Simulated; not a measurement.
LaSi: single-point calculation

- system: LaSi (Cmcm, 8 atoms in the cell)
- method: DFT PBEsol, scalar-relativistic, plane waves, PAW, no spin polarisation

The structure derives from a Materials Project entry. Figures and captions count atoms from 1; the log counts them from 0 in places.

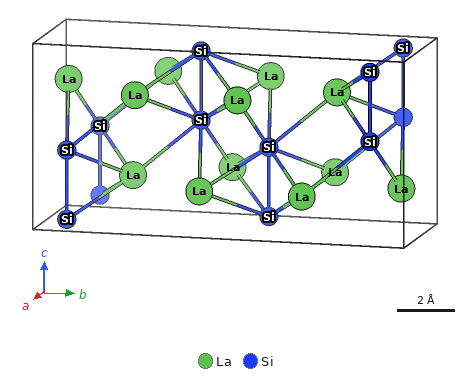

The structure as given in the input (ball-and-stick view of the cell 2 times as large as that of the calculation, set on its symmetry axes, seen slightly off an axis). An atom can appear more than once, as a periodic image.

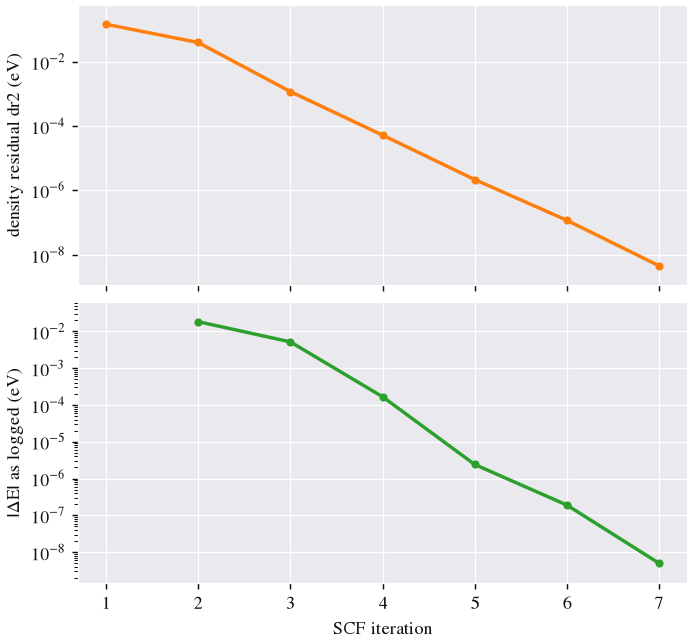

Convergence of the self-consistent field: density residual dr2 and size of the energy change against the SCF iteration. The residual falls at every step.

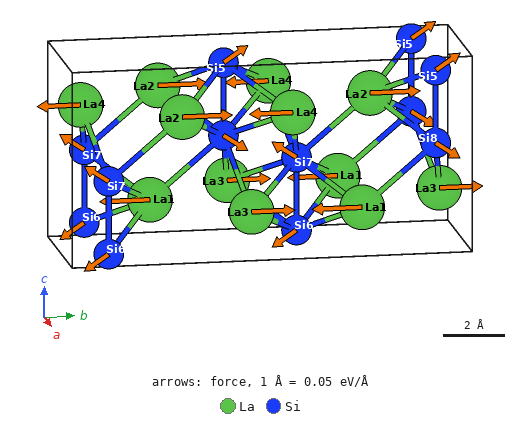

Forces on the atoms as orange arrows (ball-and-stick view of the cell 2 times as large as that of the calculation, set on its symmetry axes, seen slightly off an axis; atoms are numbered from 1 in the order of the input). The largest act on La1, La2 (0.09 eV/Å); La3, La4 (0.07 eV/Å); all 4 Si atoms (0.05 eV/Å). The geometry is not a stationary point of this energy.

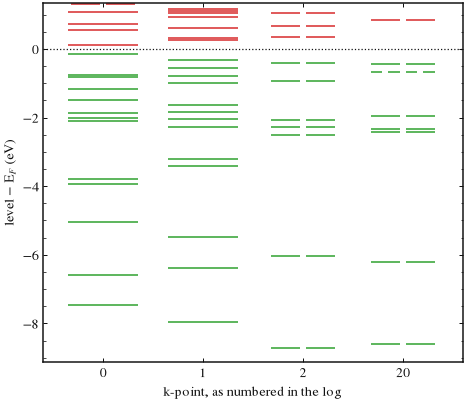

Kohn–Sham levels near the Fermi level (dotted) at the few k-points that the log prints; levels within 0.02 eV of each other stand side by side. The system is metallic on the full mesh.

The input that produced these results follows, with the program's output.

Input
```yaml
crystal:
  lattice:
    - [2.31010874, -6.74813887, 0.0]
    - [2.31010874, 6.74813887, 0.0]
    - [0.0, 0.0, 6.66811419]
  atoms:
    - { symbol: La, position: [0.27498456, 0.72501544, 0.25] }
    - { symbol: La, position: [0.72501544, 0.27498456, 0.75] }
    - { symbol: La, position: [0.55148316, 0.44851684, 0.25] }
    - { symbol: La, position: [0.44851684, 0.55148316, 0.75] }
    - { symbol: Si, position: [0.09131635, 0.90868365, 0.93612731] }
    - { symbol: Si, position: [0.90868365, 0.09131635, 0.06387269] }
    - { symbol: Si, position: [0.90868365, 0.09131635, 0.43612731] }
    - { symbol: Si, position: [0.09131635, 0.90868365, 0.56387269] }
basis:
  ecutwfc: 420
kpoints:
  mp_grid: { grid: [4, 4, 4] }
hamiltonian:
  xc: pbesol
scf:
  occupations: { method: gaussian, width: 0.1 }
output:
  forces: true
  stress: true
  eigenvalues: true
```

Command:
```bash
dft run input.yaml --threads 8 --pin off --max-ram 14336MiB --backend cpu --events-out ev --progress --plain --runs-dir out
```

Output
```
Engine: dft, aarch64-unknown-linux-gnu
Pseudopotentials: kind: paw
Pseudopotential: La, paw, valence charge 11, recommended cutoff 420 eV (normal), La.paw
Pseudopotential: Si, paw, valence charge 4, recommended cutoff 420 eV (normal), Si.paw
Functional definition: PBEsol
  exchange = pbesol_x
  correlation = pbesol_c
Crystal: 8 atoms, lattice volume = 207.898 Å³
Basis set: ecut = 420 eV, 4075 PW (Γ), exchange–correlation on 96×96×90 points (8 copies of the dense FFT grid, shifted against one another)
Bands: 38, of which v1, the nominal top of the filled ones, is band 30 counted from 1 (29 counted from 0)
Symmetry: 8 space group operations
Space group: Cmcm (ITA 63), of the structure as read, at distance tolerance 5.9e-5 Å
k-points: 21 of 64
Non-local potential: La, projectors of the file, l = 0: 3, l = 1: 2, l = 2: 2, l = 3: 3
Non-local potential: Si, projectors of the file, l = 0: 2, l = 1: 2, l = 2: 2
PAW form: soft (Blöchl's): semilocal exchange-correlation on the pseudo side does not see the compensation charge
PAW frozen core: La, regenerated for the run's functional, and the local potential with it (the file was generated under x = pbe(κ = 0.804, μ = 0.2195149727645171), c = pbe(β = 0.06672455060314922))
PAW frozen core: Si, regenerated for the run's functional, and the local potential with it (the file was generated under x = pbe(κ = 0.804, μ = 0.2195149727645171), c = pbe(β = 0.06672455060314922))
PAW one-centre angular grid: La, 590 points (default); XC on 64 Gauss nodes
PAW one-centre angular grid: Si, 110 points (default); XC on 64 Gauss nodes
Initial density: superposition of atomic densities (neutral atoms: chi_scale 0, normalization atom), corrected by the library's trained network
Initial wavefunctions: pseudopotential atomic-orbital guess
Functional: x = pbesol(κ = 0.804, μ = 0.12345679012345678), c = pbesol(β = 0.046)
SCF iter   1: F=—  HF=-27137.291677 eV  |F-HF|=—  |Δ(HF+E_count)|=         —  Δρ=3.93e-3  dr2=1.44e-1  ethr=1.77e-3  ⟨swp⟩=7.3  Hψ=4077  notcnv=0
preconditioner: auto → Kerker (q_TF=auto, 2.218 Å⁻¹)  [metal: Δε(μ)=0.028 eV  Ē_g=10.357 eV  σ=0.100 eV  W_gap=0.16  n_scr=44 (ndim 8)  ℏωp=18.6 eV  f_vac=0.000  D(μ)=5.88/eV (n_scr^D=44)]
SCF iter   2: F=—  HF=-27137.273358 eV  |F-HF|=—  |Δ(HF+E_count)|=   1.83e-2  Δρ=2.20e-3  dr2=3.91e-2  ethr=2.40e-4  ⟨swp⟩=2.9  Hψ=1088  notcnv=0  defer=47
SCF iter   3: F=—  HF=-27137.268186 eV  |F-HF|=—  |Δ(HF+E_count)|=   5.17e-3  Δρ=4.60e-4  dr2=1.17e-3  ethr=6.51e-5  ⟨swp⟩=2.0  Hψ=935  notcnv=0  defer=47
SCF iter   4: F=—  HF=-27137.268020 eV  |F-HF|=—  |Δ(HF+E_count)|=   1.67e-4  Δρ=1.24e-4  dr2=5.20e-5  ethr=1.95e-6  ⟨swp⟩=2.0  Hψ=1365  notcnv=0  defer=47
SCF iter   5: F=—  HF=-27137.268022 eV  |F-HF|=—  |Δ(HF+E_count)|=   2.41e-6  Δρ=2.68e-5  dr2=2.17e-6  ethr=8.66e-8  ⟨swp⟩=2.6  Hψ=1279  notcnv=0  defer=47
SCF iter   6: F=—  HF=-27137.268022 eV  |F-HF|=—  |Δ(HF+E_count)|=   1.90e-7  Δρ=7.47e-6  dr2=1.18e-7  ethr=3.61e-9  ⟨swp⟩=2.7  Hψ=1235  notcnv=0  defer=47
SCF iter   7: F=-27137.268022 eV  HF=-27137.268022 eV  |F-HF|=5.17e-10  |Δ(HF+E_count)|=   4.99e-9  Δρ=1.46e-6  dr2=4.55e-9  ethr=1.67e-10  ⟨swp⟩=15.6  Hψ=4264  notcnv=0
SCF 1 converged in 7 iterations: F = -27137.268022 eV  dr2 = 4.55e-9
  greatest PAW one-centre occupation: 0.972 electrons in one spin orbital (limit 2), on the La atom at site 3 (counted from 0), in its partial waves of l = 0
SCF converged after 7 iterations
Free energy (F): -27137.268022 eV
Harris-Foulkes:  -27137.268022 eV  (|F-HF|=5.17e-10)
Internal energy: -27137.234838 eV  (E = F + TS)
E sigma→0 (E₀):  -27137.251430 eV
Entropy (-TS):   -0.033184 eV (-4.148 meV/atom)
Fermi energy:    10.369246 eV
--- Per-component energies (eV) ---
  E_band       = -119.796609
  E_kinetic    = 927.772390
  E_local      = -1388.729827  (includes V_loc(G=0)·N_el)
  E_nonlocal   = 488.622825
  E_hartree    = 448.939078
  E_xc         = -772.961113
  E_vxc        = -777.335327  (∫ρ·V_xc dr)
  E_paw        = -23308.765118  (= ΣΔE_a)
  E_vpaw       = -268.004524  (= ΣTr[D̂ρ^β])
  E_aug_tail   = 0.000025  (compensation charges beyond the density's cutoff)
  E_ewald      = -3532.917378
  E_core_change = 0.804280  (= ΣΔE_core)
  E_smearing   = -0.033184  (= −TS)
  E_closure    = 0.000000  (closes the sum)
  Σ components = -27137.268022   (vs F -27137.268022, Δ=0.00e0)
--- Forces (eV/Å), atoms counted from 1 ---
  atom   1  La     0.00000000    -0.08599859     0.00000000
  atom   2  La     0.00000000     0.08599859     0.00000000
  atom   3  La     0.00000000     0.07451699     0.00000000
  atom   4  La     0.00000000    -0.07451699     0.00000000
  atom   5  Si     0.00000000     0.04235967     0.02838737
  atom   6  Si     0.00000000    -0.04235967    -0.02838737
  atom   7  Si     0.00000000    -0.04235967     0.02838737
  atom   8  Si     0.00000000     0.04235967    -0.02838737
  max |Σ_I F_I| component: 2.08e-17 eV/Å
--- Stress (GPa, compression-positive) ---
       -3.692500       0.000000       0.000000
        0.000000      -3.017860       0.000000
        0.000000       0.000000      -3.597052
  P = ⅓ Tr σ = -3.4358 GPa (-34.358 kbar)
--- Band table (eV; the first three rows and the last of 21) ---
  k-point 0: bands = ["-22.1953", "-22.1290", "-22.0418", "-21.9600", "-6.4316", "-6.3896", "-6.2342", "-5.9643", "-5.9465", "-5.8715", "-5.7480", "-5.6518", "-5.6267", "-5.5071", "-5.4074", "-5.3718", "0.7921", "2.9036", "3.7833", "5.3222", "6.4264", "6.5891", "8.2613", "8.3480", "8.5102", "8.8781", "9.2049", "9.5361", "9.6182", "10.2352", "10.4973", "10.9181", "11.1035", "11.4577", "11.6725", "11.6918", "11.7761", "11.8187"]
  k-point 1: bands = ["-22.1845", "-22.1377", "-22.0311", "-21.9733", "-6.4576", "-6.3002", "-6.2418", "-5.9406", "-5.8635", "-5.8626", "-5.7578", "-5.6802", "-5.6774", "-5.5550", "-5.4251", "-5.4106", "1.0264", "2.4232", "3.9812", "4.8782", "6.9696", "7.1659", "8.0967", "8.3298", "8.5359", "8.7276", "9.3758", "9.5680", "9.8251", "10.0532", "10.6321", "10.6727", "10.9854", "11.2850", "11.4141", "11.4713", "11.5331", "12.0121"]
  k-point 2: bands = ["-22.1601", "-22.1601", "-22.0035", "-22.0035", "-6.4110", "-6.4110", "-5.9361", "-5.9361", "-5.8874", "-5.8874", "-5.7332", "-5.7332", "-5.7104", "-5.7104", "-5.4186", "-5.4186", "1.6401", "1.6401", "4.3435", "4.3435", "7.8730", "7.8730", "8.0992", "8.0992", "8.2867", "8.2867", "9.4331", "9.4331", "9.9713", "9.9713", "10.7246", "10.7246", "11.0379", "11.0379", "11.4064", "11.4064", "11.7556", "11.7556"]
  k-point 20: bands = ["-22.1457", "-22.1457", "-22.0187", "-22.0187", "-6.1594", "-6.1594", "-5.9818", "-5.9818", "-5.9475", "-5.9475", "-5.7789", "-5.7789", "-5.6681", "-5.6681", "-5.5977", "-5.5977", "1.7648", "1.7648", "4.1699", "4.1699", "7.9503", "7.9503", "8.0422", "8.0422", "8.4192", "8.4192", "9.6892", "9.6892", "9.6904", "9.6904", "9.9183", "9.9183", "11.2164", "11.2164", "11.8942", "11.8942", "12.0554", "12.0554"]
```

Summary

```tsv
quantity	value
outcome	converged
space group (tolerance 0.01 Å)	Cmcm (63)
electrons treated	60
free energy	−27137.2680 eV
Fermi energy	10.369 eV
gap on the k-point mesh	none (metallic)
pressure	−3.44 GPa
largest force (length of the vector)	0.086 eV/Å
hardware	8 threads of Arm Neoverse V2, 24 GiB of memory available, shared host
wall time	2.2 s (CPU time 15 s)
peak memory	0.89 GiB
```
